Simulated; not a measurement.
# Magnetic order in a calculation of EuCd

EuCd, cubic, space group Pm3̄m (No. 221). Collinear spins, PBEsol+U. Red arrows stand for moments up, blue ones for moments down; the arrows' direction in space is only a way to draw them. Other atoms are drawn small. Thin lines mark a cell that repeats in the calculation.

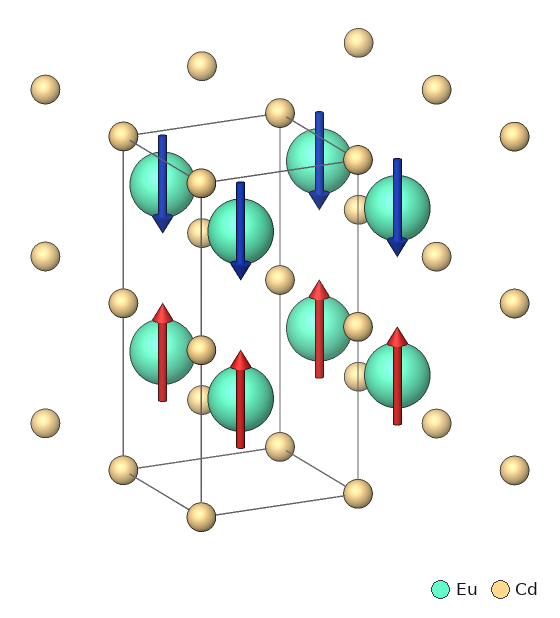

The Eu atoms carry 6.98 μB each, as the program attributes them to the atoms. Counted once each, as many moments point up as down, so the order is antiferromagnetic; the picture shows some atoms more than once. Seen from any one Eu atom, of the 6 Eu at 3.92 Å, 4 are parallel and 2 antiparallel; of the 12 Eu at 5.54 Å, 4 are parallel and 8 antiparallel; all eight Eu at 6.78 Å are antiparallel. One run doesn't tell whether another order has a lower energy.

The run (SCF, PBEsol+U, spin-polarised, EuCd, 4 atoms, k-mesh 10×10×5, cutoff 420 eV) took 4.4 s on 4 threads of Intel Xeon 6975P-C (Granite Rapids), shared host.
